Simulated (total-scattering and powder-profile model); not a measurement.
# FeMo₆Se₈: one structure, two pair distribution functions

FeMo₆Se₈ in the trigonal space group R3̄; a = 9.727 Å and c = 11.158 Å (computed by DFT). Both functions were computed from this structure, cut at Q = 25 Å⁻¹.

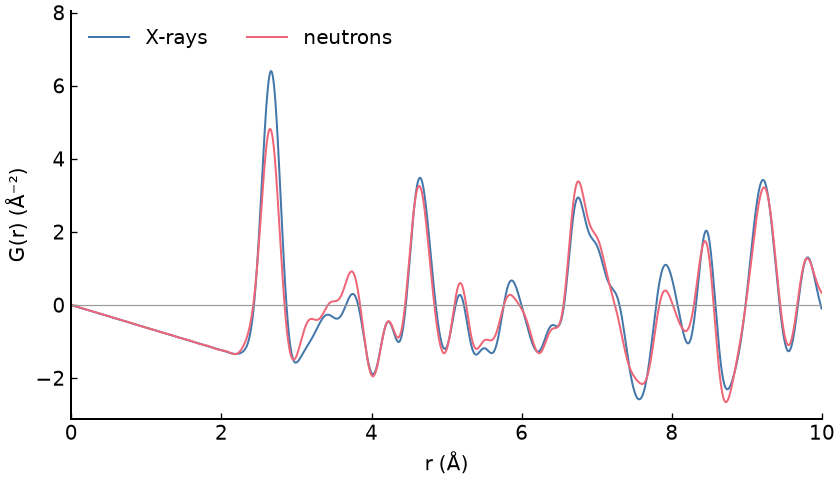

Every pair of atoms contributes at the same distance to both curves, but not with the same weight, since it counts by the product of what both atoms scatter. Fe–Se pairs, nearest at 2.41 Å, have a weight of 0.66 with X-rays and 1.32 with neutrons (1 would be a pair of average scatterers). X-rays weigh atoms by their electrons (Mo 42, Se 34 and Fe 26), neutrons by nuclear scattering lengths (Mo 6.7 fm, Se 8.0 fm and Fe 9.4 fm). The structure is taken as given: this run doesn't tell whether it is the form that the compound takes at room conditions.
